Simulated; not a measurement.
## Run report: SiNH₃BrCl (charge +4), single-point calculation

The run: single-point calculation of SiNH₃BrCl, charge +4. Method and program: RKS LC-wPBE/def2-mTZVP.

Some settings of this run were made unusual or wrong on purpose. The geometry comes from this level: PBE0-D4/def2-TZVP. Figures and captions count atoms from 1; the log counts them from 0 in places.

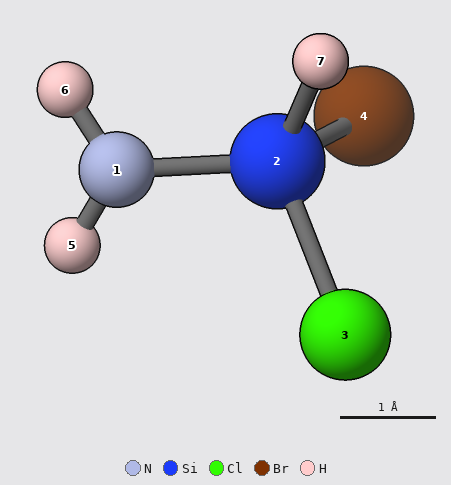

Fig. 1: The structure as given in the input (ball-and-stick view, seen at a tilt; atoms are numbered from 1 in the order of the input). Bond lengths as drawn: Br–Si 2.23 Å, Cl–Si 2.04 Å, H–N 1.01 Å, H–Si 1.47 Å and N–Si 1.69 Å.

## Input
```yaml
crystal:
  periodic: [false, false, false]
  atoms:
    - {symbol: N, position_ang: [-0.095632, 1.096264, 0.190889]}
    - {symbol: Si, position_ang: [0.276946, -0.535466, -0.064694]}
    - {symbol: Cl, position_ang: [0.094944, -1.496687, 1.726184]}
    - {symbol: Br, position_ang: [-1.045363, -1.589324, -1.512967]}
    - {symbol: H, position_ang: [-0.896471, 1.352364, 0.746542]}
    - {symbol: H, position_ang: [0.080555, 1.768078, -0.539846]}
    - {symbol: H, position_ang: [1.646322, -0.663228, -0.591709]}
basis:
  gaussian: {orbitals: def2-mTZVP}
total_charge: 4
hamiltonian: {xc: {name: LC-wPBE}}
scf: {lower_state_search: full}
output: {forces: true}
```

Run on 4 threads of Arm Neoverse V1, 23 GiB of memory available, shared host.

Run as:
```bash
dft run in.yaml --threads 4 --pin off --events-out ev --progress --plain --max-ram 10444MiB
```

## The program's output
```
Functional definition: LC-wPBE
  name "LC-wPBE"
  cite "Vydrov & Scuseria, J. Chem. Phys. 125, 234109 (2006) doi:10.1063/1.2409292"
  cite "Heyd & Scuseria, J. Chem. Phys. 120, 7274 (2004) doi:10.1063/1.1668634"
  cite "Ernzerhof & Perdew, J. Chem. Phys. 109, 3313 (1998) doi:10.1063/1.476928"
  cite "Perdew, Burke & Ernzerhof, Phys. Rev. Lett. 77, 3865 (1996) doi:10.1103/PhysRevLett.77.3865"
  parent pbe
  parameter omega = 0.4/bohr
  exchange = pbe_x_sr(omega) + exact_x_lr(omega)
  correlation = pbe_c
1079 factors; their error is unknown
349 factors; integrals over basis functions are off by at most 1.3e-5 eV
mean field evaluation 1: about -91842.3097 eV, gradient 1.3e2 eV
mean field evaluation 2: about -91604.9426 eV, gradient 2.7e2 eV
mean field evaluation 4: about -91875.5058 eV, gradient 7.3e1 eV
mean field evaluation 8: about -91891.1315 eV, gradient 1.4e0 eV
mean field evaluation 16: about -91891.3383 eV, gradient 7.0e0 eV
mean field evaluation 32: about -91890.7223 eV, gradient 1.5e1 eV
mean field evaluation 64: about -91891.4222 eV, gradient 3.5e0 eV
mean field evaluation 96: about -91874.4085 eV, gradient 1.8e1 eV
mean field evaluation 128: about -91891.4993 eV, gradient 6.0e-2 eV
mean field evaluation 160: about -91891.4684 eV, gradient 2.6e-1 eV
mean field -91891.47300420 eV, -3376.9493466268 hartree, gradient 4.6e-7 eV, S^2 0.000000; 8 other end points of the search recorded, 0 dependent functions left out
the calculation of the forces begins
reference -91891.47300421 eV, -3376.9493466271 hartree; 36, 36 occupied and 72, 72 virtual orbitals, 1079 factors
Total energy: -91891.47300421 eV, -3376.9493466271 hartree
Atom 0 at    -0.095632     1.096264     0.190889 Å, force    -1.520516    -0.605086    -0.345804 eV/Å
Atom 1 at     0.276946    -0.535466    -0.064694 Å, force     0.392470    -1.517316     2.057033 eV/Å
Atom 2 at     0.094944    -1.496687     1.726184 Å, force     0.346145     0.264606     1.327797 eV/Å
Atom 3 at    -1.045363    -1.589324    -1.512967 Å, force    -0.954972    -1.351073    -2.518755 eV/Å
Atom 4 at    -0.896471     1.352364     0.746542 Å, force    -1.256127     1.412275     1.851106 eV/Å
Atom 5 at     0.080555     1.768078    -0.539846 Å, force     1.367003     2.557454    -0.824226 eV/Å
Atom 6 at     1.646322    -0.663228    -0.591709 Å, force     1.625997    -0.760860    -1.547150 eV/Å
Dipole moment:     0.556569     1.583380     0.516844 e Å
```

## Outcome

- outcome: converged
- total energy: −91891.4730 eV
- SCF solution under orbital rotations: stable
- largest force (length of the vector): 3.015 eV/Å
- wall time: 15 s (CPU time 54 s)
- peak memory: 0.4 GiB

## Diagnosis

This input holds a deliberate fault: charge. The program still converged; that alone doesn't make its numbers results for the intended system.
